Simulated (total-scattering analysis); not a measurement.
# Isotope substitution in a liquid mixture of pyridine and H₂O

The sample is a liquid mixture of pyridine and H₂O at 420 K, 738 atoms in a periodic box. The method: classical molecular dynamics, MMFF94 bonds, angles, torsions, charges and radii (Halgren, J. Comput. Chem. 17, 490 (1996)) in harmonic and 12-6 forms; SPC/E water (Berendsen, Grigera and Straatsma, J. Phys. Chem. 91, 6269 (1987)). The density is 0.99 g/cm³, the mean pressure 0.2 GPa at fixed volume. All curves are averages over 8.4 ps. F(Q) was worked out twice from the same atoms, with all H as ²H and as ¹H.

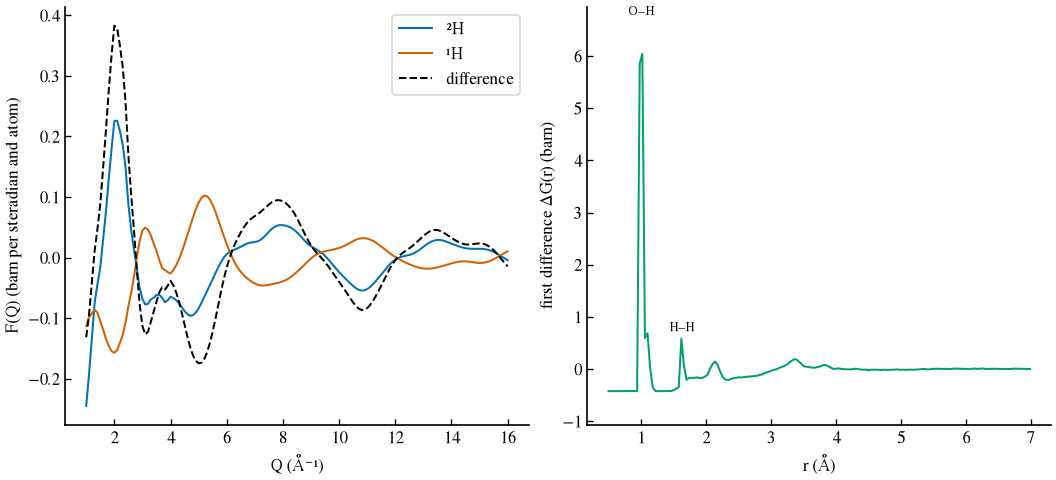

²H scatters neutrons with a length of 6.67 fm, ¹H with −3.74 fm. All other atoms scatter as before, so in the difference of the two F(Q) every pair without H cancels. What is left weighs O–H with 42 %, H–H with 27 %, C–H with 24 % and N–H with 7 %. The right panel shows the same difference by distance, taken straight from the pair functions: a peak at 1.00 Å for O–H and one at 1.63 Å for H–H (two bonds apart in a molecule). The negative length of ¹H turns the waves of its pairs with other elements upside down.

Cost of the run (LAMMPS, dynamics of 48300 steps in all, H25C5NO10, 738 atoms): 1.9 min of wall time on 1 thread of Arm Neoverse V2, shared host.

[The MMFF94 radii named for the starting cell were scaled by 0.96; in molecules described by MMFF94, hydrogen bound to N, O or S took a small fixed 12-6 site in their place.]
